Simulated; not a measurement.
# Br vacancy in CsCaBr₃: how the atoms around it move

A Br vacancy in CsCaBr₃, a crystal with space group Pm3̄m: neutral, in a supercell of 39 atoms whose total spin moment was set to 1 μB. The atoms were relaxed with LDA.

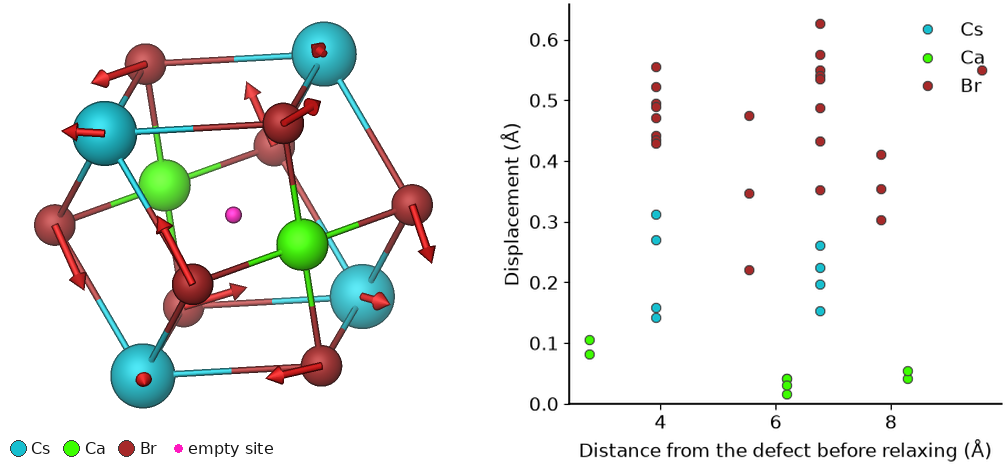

Left: the surroundings of the defect before relaxing, with arrows 3 times as long as the displacements. Right: how far each atom moves.

The nearest neighbours of the empty site are two Ca. Their distance from it shrinks from 2.76 to 2.68 Å on average. The largest displacement is 0.63 Å; beyond 5.5 Å, half the shortest distance between a defect and its periodic image, no atom moves by more than 0.63 Å.

Run time: 80 s on 4 threads of Intel Xeon Platinum 8488C (Sapphire Rapids), shared host (relaxation of atoms, LDA, spin-polarised, Cs8Ca8Br23, 39 atoms, k-mesh 1×1×1, cutoff 420 eV).
